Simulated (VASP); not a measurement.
# Density of states of Ag

Silver (Ag) (space group Fm3̄m, No. 225); a = 4.138 Å. Calculated in VASP with the PBE functional (16 × 16 × 16 k-points). The cell was relaxed with PBE. Zero is the Fermi level.

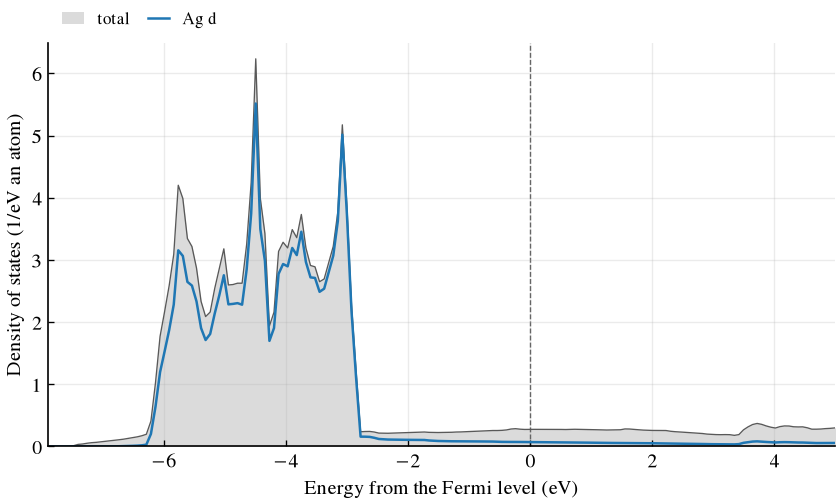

At the Fermi level there are 0.28 states per eV and atom. Free of electron–phonon enhancement, the electronic heat capacity that goes with it has γ = 0.65 mJ/(mol K²). The filled states reach without a break from zero down to about −7.4 eV and hold 11 electrons an atom; taken together they are mostly Ag d (about 85 %). Of the uppermost eV alone Ag d makes up only about 30 %. Measured d states of silver lie about 1 eV deeper. The curves by orbital and the shares of the total count only what lies inside spheres round the atoms; the rest lies between them. The run leaves out spin–orbit coupling, which splits some of these states by up to a few tenths of an eV.

Run time: 15 s on 2 MPI ranks of Intel Xeon Platinum 8488C (Sapphire Rapids), shared host (VASP, SCF and DOS, PBE, Ag, 1 atom, k-mesh 16×16×16, cutoff 400 eV).
